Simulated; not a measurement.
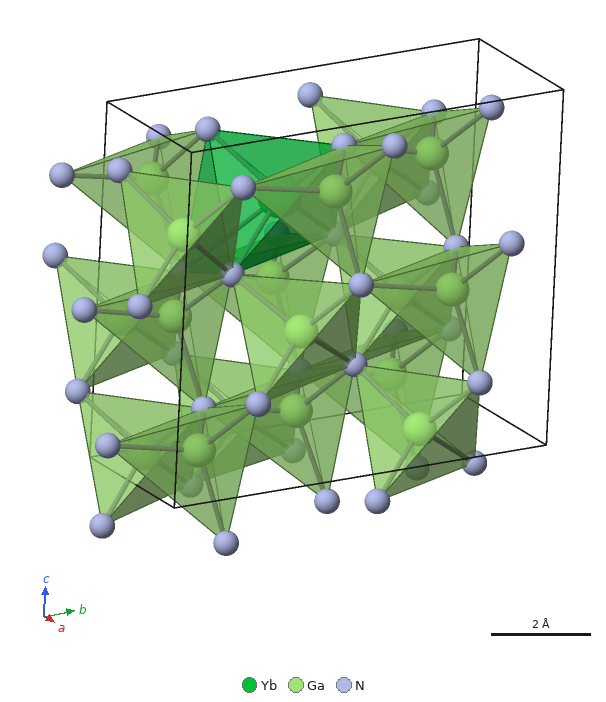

**Figure 1.** The input geometry (polyhedral view of the cell of the calculation, seen slightly off an axis; polyhedra are completed across the faces of the cell). An atom can appear more than once, as a periodic image.

**YbGa$_{17}$N$_{18}$ (charge −1): single-point calculation (part 1 of 4)**

System: YbGa$_{17}$N$_{18}$ (defect cell, 36 atoms in the cell, total charge −1).
Method: DFT PBE+U, scalar-relativistic, plane waves, PAW, Ueff = 6 eV on Yb f, spin-polarised.

The structure derives from a Materials Project entry. It belongs to a series of runs on one base structure; here: search for the state of the open shells. Figures and captions count atoms from 1; the log counts them from 0 in places.

### What the program printed
```
Yb: projections on atomic orbitals take those of the free atom [Kr 4d10] 4f14 5s2 5p6 5d0 6s2, of charge +0.00 (hamiltonian.pseudopotentials.projection_atoms); the dataset's partial waves leave at most 1.5e-4 of an orbital's norm unspanned inside its sphere
Ga: projections on atomic orbitals take those of the free atom [Ar] 3d10 4s2 4p1, of charge +0.00 (hamiltonian.pseudopotentials.projection_atoms); the dataset's partial waves leave at most 1.1e-6 of an orbital's norm unspanned inside its sphere
N: projections on atomic orbitals take those of the free atom [He] 2s2 2p3, of charge +0.00 (hamiltonian.pseudopotentials.projection_atoms); the dataset's partial waves leave at most 9.3e-9 of an orbital's norm unspanned inside its sphere
Engine: dft, aarch64-unknown-linux-gnu
Pseudopotentials: kind: paw
Pseudopotential: Yb, paw, valence charge 24, recommended cutoff 420 eV (normal), Yb.paw
Pseudopotential: Ga, paw, valence charge 13, recommended cutoff 420 eV (normal), Ga.paw
Pseudopotential: N, paw, valence charge 5, recommended cutoff 420 eV (normal), N.paw
Functional definition: PBE
  parameter kappa = 0.804
  parameter beta = 0.06672455060314922
  exchange = pbe_x(kappa = kappa, mu = beta*pi^2/3)
  correlation = pbe_c(beta = beta)
Crystal: 36 atoms, lattice volume = 423.283 Å³
Basis set: ecut = 420 eV, 8267 PW (Γ), exchange–correlation on 108×108×108 points (8 copies of the dense FFT grid, shifted against one another)
Bands: 205, of which v1, the nominal top of the filled ones, is band 168 counted from 1 (167 counted from 0)
Symmetry: 6 space group operations
Space group: R3m (ITA 160), of the structure as read, at distance tolerance 7.5e-5 Å
Magnetic group: BNS 160.65 (UNI 1295), of the structure as read, at distance tolerance 7.5e-5 Å
k-points: 1
Non-local potential: Yb, projectors of the file, l = 0: 3, l = 1: 2, l = 2: 2, l = 3: 3
Non-local potential: Ga, projectors of the file, l = 0: 2, l = 1: 2, l = 2: 3, l = 3: 1
Non-local potential: N, projectors of the file, l = 0: 2, l = 1: 2, l = 2: 1
PAW form: soft (Blöchl's): semilocal exchange-correlation on the pseudo side does not see the compensation charge
PAW one-centre angular grid: Yb, 590 points (default); XC on 64 Gauss nodes
PAW one-centre angular grid: Ga, 590 points (default); XC on 64 Gauss nodes
PAW one-centre angular grid: N, 110 points (default); XC on 64 Gauss nodes
Initial density: superposition of atomic densities (chi_scale 0.1, normalization cell, long waves kept (reshape's long-wave potential 0.31 eV rms))
Starting moments: Σ|m| = 1 μB on 1 of 36 sites
Initial wavefunctions: pseudopotential atomic-orbital guess
Functional: x = pbe(κ = 0.804, μ = 0.2195149727645171), c = pbe(β = 0.06672455060314922)
SCF iter   1: F=—  HF=-85042.938588 eV  |F-HF|=—  |Δ(HF+E_count)|=         —  Δρ=3.05e-1 (↑7.73e-2 ↓3.05e-1)  dr2=6.97e2  dr2_m=5.82e1  M=4.672 μB ∫|m|=7.364 μB  β_m=1.00  ethr=3.10e-3  ⟨swp⟩=6.0  Hψ=1821  notcnv=0
preconditioner: auto → Resta (q_TF=auto, 2.625 Å⁻¹)  ε∞=5.2  [insulator: Δε(μ)=0.025 eV  Ē_g=16.135 eV  σ=0.020 eV  W_gap=0.55  n_scr=130 (ndim 8)  ℏωp=33.0 eV  f_vac=0.000  D(μ)=92.32/eV (n_scr^D=1774)  ε∞_Penn≈5.2]
spin=Collinear: Resta preconditioning applied to the charge; magnetization (m = ρ↑ − ρ↓) channel mixes plain (no charge-response kernel on spin).
SCF iter   2: F=—  HF=-85105.684056 eV  |F-HF|=—  |Δ(HF+E_count)|=    6.27e1  Δρ=2.08e-1 (↑5.90e-2 ↓2.08e-1)  dr2=1.28e2  dr2_m=6.43e1  M=0.000 μB ∫|m|=1.086 μB  β_m=0.30  ethr=3.10e-3  ⟨swp⟩=6.5  Hψ=2151  notcnv=0  defer=61
SCF iter   3: F=—  HF=-85035.789756 eV  |F-HF|=—  |Δ(HF+E_count)|=    6.99e1  Δρ=1.44e-1 (↑4.86e-2 ↓1.44e-1)  dr2=4.88e1  dr2_m=3.29e1  M=0.000 μB ∫|m|=0.579 μB  β_m=0.30  ethr=3.10e-3  ⟨swp⟩=7.5  Hψ=1672  notcnv=0  defer=62
SCF iter   4: F=—  HF=-85227.715879 eV  |F-HF|=—  |Δ(HF+E_count)|=    1.92e2  Δρ=4.07e-1 (↑4.07e-1 ↓2.75e-1)  dr2=2.32e3  dr2_m=1.70e1  M=0.000 μB ∫|m|=0.566 μB  β_m=0.30  ethr=3.10e-3  ⟨swp⟩=8.0  Hψ=1507  notcnv=0  defer=56
SCF iter   5: F=—  HF=-85023.532108 eV  |F-HF|=—  |Δ(HF+E_count)|=    2.04e2  Δρ=9.64e-2 (↑1.18e-2 ↓9.64e-2)  dr2=4.68e1  dr2_m=8.76e0  M=0.000 μB ∫|m|=0.321 μB  β_m=0.30  ethr=3.10e-3  ⟨swp⟩=5.0  Hψ=1212  notcnv=0  defer=54
SCF iter   6: F=—  HF=-85025.426135 eV  |F-HF|=—  |Δ(HF+E_count)|=    1.89e0  Δρ=7.53e-2 (↑9.97e-3 ↓7.53e-2)  dr2=3.53e1  dr2_m=4.28e0  M=0.000 μB ∫|m|=0.233 μB  β_m=0.30  ethr=3.10e-3  ⟨swp⟩=3.0  Hψ=826  notcnv=0  defer=55
Mixer restart at iter 6: flushing history
spin-set hold released at iteration 6 (site moments contracting): the magnetisation degrees of freedom join the quasi-Newton model from the next iteration; the mixer history was flushed
SCF iter   7: F=—  HF=-85020.287768 eV  |F-HF|=—  |Δ(HF+E_count)|=    5.14e0  Δρ=4.22e-2 (↑6.91e-3 ↓4.22e-2)  dr2=9.25e0  dr2_m=2.14e0  M=0.000 μB ∫|m|=0.182 μB  β_m=0.41  ethr=3.10e-3  ⟨swp⟩=4.5  Hψ=898  notcnv=0  defer=58
SCF iter   8: F=—  HF=-85019.743349 eV  |F-HF|=—  |Δ(HF+E_count)|=   5.44e-1  Δρ=2.59e-2 (↑3.85e-3 ↓2.59e-2)  dr2=4.49e0  dr2_m=5.36e-1  M=0.000 μB ∫|m|=0.103 μB  β_m=0.45  ethr=2.75e-3  ⟨swp⟩=4.0  Hψ=708  notcnv=0  defer=58
SCF iter   9: F=—  HF=-85018.938517 eV  |F-HF|=—  |Δ(HF+E_count)|=   8.05e-1  Δρ=2.19e-2 (↑2.11e-2 ↓2.19e-2)  dr2=7.48e0  dr2_m=1.03e-3  M=0.000 μB ∫|m|=0.065 μB  β_m=0.73  ethr=1.34e-3  ⟨swp⟩=5.0  Hψ=740  notcnv=0  defer=58
SCF iter  10: F=—  HF=-85018.927796 eV  |F-HF|=—  |Δ(HF+E_count)|=   1.07e-2  Δρ=6.95e-3 (↑6.09e-3 ↓6.95e-3)  dr2=5.64e-1  dr2_m=9.71e-4  M=0.000 μB ∫|m|=0.054 μB  β_m=0.86  ethr=1.34e-3  ⟨swp⟩=3.0  Hψ=511  notcnv=0  defer=58
SCF iter  11: F=—  HF=-85018.952861 eV  |F-HF|=—  |Δ(HF+E_count)|=   2.51e-2  Δρ=3.15e-3 (↑2.05e-3 ↓3.15e-3)  dr2=1.12e-1  dr2_m=2.03e-3  M=0.000 μB ∫|m|=0.104 μB  β_m=0.80  ethr=1.68e-4  ⟨swp⟩=3.0  Hψ=824  notcnv=0  defer=58
SCF iter  12: F=—  HF=-85018.944820 eV  |F-HF|=—  |Δ(HF+E_count)|=   8.04e-3  Δρ=1.05e-3 (↑1.05e-3 ↓6.84e-4)  dr2=4.41e-3  dr2_m=2.09e-3  M=0.000 μB ∫|m|=0.159 μB  β_m=0.85  ethr=3.32e-5  ⟨swp⟩=3.5  Hψ=721  notcnv=0  defer=58
SCF iter  13: F=—  HF=-85018.949817 eV  |F-HF|=—  |Δ(HF+E_count)|=   5.00e-3  Δρ=1.76e-3 (↑1.76e-3 ↓1.96e-4)  dr2=1.34e-2  dr2_m=2.90e-3  M=0.000 μB ∫|m|=0.220 μB  β_m=0.85  ethr=1.31e-6  ⟨swp⟩=3.0  Hψ=1159  notcnv=0  defer=58
SCF iter  14: F=—  HF=-85018.977999 eV  |F-HF|=—  |Δ(HF+E_count)|=   2.82e-2  Δρ=2.73e-3 (↑2.73e-3 ↓1.92e-3)  dr2=9.33e-2  dr2_m=6.67e-4  M=0.000 μB ∫|m|=0.361 μB  β_m=0.32  ethr=1.31e-6  ⟨swp⟩=4.0  Hψ=919  notcnv=0  defer=58  recentre
SCF iter  15: F=—  HF=-85018.972282 eV  |F-HF|=—  |Δ(HF+E_count)|=   5.72e-3  Δρ=3.30e-3 (↑1.39e-3 ↓3.30e-3)  dr2=1.70e-2  dr2_m=2.12e-2  M=0.000 μB ∫|m|=0.537 μB  β_m=0.88  ethr=1.31e-6  ⟨swp⟩=3.0  Hψ=854  notcnv=0  defer=58
SCF iter  16: F=—  HF=-85018.953393 eV  |F-HF|=—  |Δ(HF+E_count)|=   1.89e-2  Δρ=1.61e-3 (↑1.24e-3 ↓1.61e-3)  dr2=6.71e-4  dr2_m=7.84e-3  M=0.000 μB ∫|m|=0.311 μB  β_m=0.94  ethr=1.31e-6  ⟨swp⟩=3.5  Hψ=896  notcnv=0  defer=58
SCF iter  17: F=—  HF=-85018.950449 eV  |F-HF|=—  |Δ(HF+E_count)|=   2.94e-3  Δρ=2.28e-3 (↑7.38e-4 ↓2.28e-3)  dr2=1.07e-2  dr2_m=8.77e-3  M=0.000 μB ∫|m|=0.284 μB  β_m=0.44  ethr=2.00e-7  ⟨swp⟩=3.0  Hψ=843  notcnv=0  defer=58
SCF iter  18: F=—  HF=-85018.943370 eV  |F-HF|=—  |Δ(HF+E_count)|=   7.08e-3  Δρ=1.14e-3 (↑1.72e-4 ↓1.14e-3)  dr2=6.25e-3  dr2_m=1.22e-3  M=0.000 μB ∫|m|=0.097 μB  β_m=0.93  ethr=2.00e-7  ⟨swp⟩=3.0  Hψ=898  notcnv=0  defer=58
SCF iter  19: F=—  HF=-85018.952548 eV  |F-HF|=—  |Δ(HF+E_count)|=   9.18e-3  Δρ=4.11e-3 (↑4.11e-3 ↓2.08e-3)  dr2=1.86e-1  dr2_m=3.98e-3  M=0.000 μB ∫|m|=0.135 μB  β_m=0.56  ethr=2.00e-7  ⟨swp⟩=3.5  Hψ=1121  notcnv=0  defer=58  recentre
SCF iter  20: F=—  HF=-85018.944582 eV  |F-HF|=—  |Δ(HF+E_count)|=   7.97e-3  Δρ=7.53e-4 (↑7.21e-4 ↓7.53e-4)  dr2=4.97e-5  dr2_m=2.10e-3  M=0.000 μB ∫|m|=0.145 μB  β_m=0.78  ethr=2.00e-7  ⟨swp⟩=4.0  Hψ=1119  notcnv=0  defer=58
SCF iter  21: F=—  HF=-85018.942941 eV  |F-HF|=—  |Δ(HF+E_count)|=   1.64e-3  Δρ=6.86e-4 (↑7.21e-5 ↓6.86e-4)  dr2=1.95e-3  dr2_m=5.47e-4  M=0.000 μB ∫|m|=0.069 μB  β_m=0.89  ethr=1.48e-8  ⟨swp⟩=3.5  Hψ=1093  notcnv=0  defer=58
SCF iter  22: F=—  HF=-85018.942477 eV  |F-HF|=—  |Δ(HF+E_count)|=   4.64e-4  Δρ=3.51e-4 (↑1.64e-4 ↓3.51e-4)  dr2=1.31e-3  dr2_m=3.41e-5  M=0.000 μB ∫|m|=0.018 μB  β_m=0.82  ethr=1.48e-8  ⟨swp⟩=3.0  Hψ=691  notcnv=0  defer=58
SCF iter  23: F=—  HF=-85018.942378 eV  |F-HF|=—  |Δ(HF+E_count)|=   9.93e-5  Δρ=9.91e-5 (↑9.91e-5 ↓6.77e-5)  dr2=1.37e-4  dr2_m=9.72e-7  M=0.000 μB ∫|m|=0.003 μB  β_m=0.67  ethr=1.48e-8  ⟨swp⟩=3.5  Hψ=703  notcnv=0  defer=58
SCF iter  24: F=—  HF=-85018.942369 eV  |F-HF|=—  |Δ(HF+E_count)|=   9.20e-6  Δρ=2.09e-5 (↑2.09e-5 ↓3.97e-6)  dr2=1.66e-6  dr2_m=5.52e-7  M=0.000 μB ∫|m|=0.002 μB  β_m=0.67  ethr=1.48e-8  ⟨swp⟩=2.0  Hψ=688  notcnv=0  defer=58
SCF iter  25: F=—  HF=-85018.942368 eV  |F-HF|=—  |Δ(HF+E_count)|=   5.76e-7  Δρ=8.36e-6 (↑8.36e-6 ↓8.12e-6)  dr2=1.38e-6  dr2_m=4.17e-9  M=0.000 μB ∫|m|=0.000 μB  β_m=0.83  ethr=4.96e-10  ⟨swp⟩=3.0  Hψ=694  notcnv=0  defer=58
SCF iter  26: F=-85018.942368 eV  HF=-85018.942368 eV  |F-HF|=3.64e-9  |Δ(HF+E_count)|=   3.39e-8  Δρ=1.62e-6 (↑7.91e-7 ↓1.62e-6)  dr2=2.21e-8  dr2_m=2.03e-9  M=0.000 μB ∫|m|=0.000 μB  ethr=2.98e-11  ⟨swp⟩=14.0  Hψ=2767  notcnv=0
SCF 1 converged in 26 iterations: F = -85018.942368 eV  dr2 = 2.21e-8
  greatest PAW one-centre occupation: 0.997 electrons in one spin orbital (limit 2), on the Yb atom at site 0 (counted from 0), in its partial waves of l = 0
iteration 26: the least curvature of the free energy that was read at this close is -0.805 (-0.805 in the run's own bands): the free energy falls along a way that was tried
Following the negative reading down, search 1: the free energy F (with its fill's electron-count term) along its direction. At the converged state itself: F - F(close) = -4.366e-11 eV
  point 1 (+, 4.0e-4 eV away): F - F(close) = -1.048e-4 eV
  point 2 (+, 1.6e-3 eV away): F - F(close) = -4.578e-4 eV
  point 3 (+, 6.4e-3 eV away): F - F(close) = -1.944e-3 eV
  point 4 (+, 2.6e-2 eV away): F - F(close) = -5.833e-3 eV
  point 5 (+, 1.0e-1 eV away): F - F(close) = +4.367e-2 eV
  point 6 (-, 1.6e-3 eV away): F - F(close) = -2.331e-4 eV
  point 7 (-, 6.4e-3 eV away): F - F(close) = -3.087e-5 eV
  point 8 (-, 2.6e-2 eV away): F - F(close) = +1.142e-2 eV
Initial density: handed on by an earlier stage of this run
Starting moments: Σ|m| = 1 μB on 1 of 36 sites; this step starts from the density that it was given
Initial wavefunctions: those handed on with the density
iter 1 solved again at ethr=5.66e-5 eV; its pass at ethr=3.10e-3 eV (dr2=1.90e-1 eV) is discarded
```

The PBE+U single point behind this (36 atoms in its input) needed 76 s of wall time on 8 threads of Arm Neoverse V2, with a peak memory of 0.97 GiB. The command was `dft run input.yaml --threads 8 --pin off --max-ram 16384MiB --backend cpu --events-out ev --progress --plain --runs-dir out`. The host was shared, so the time is rough. The program was a development build.
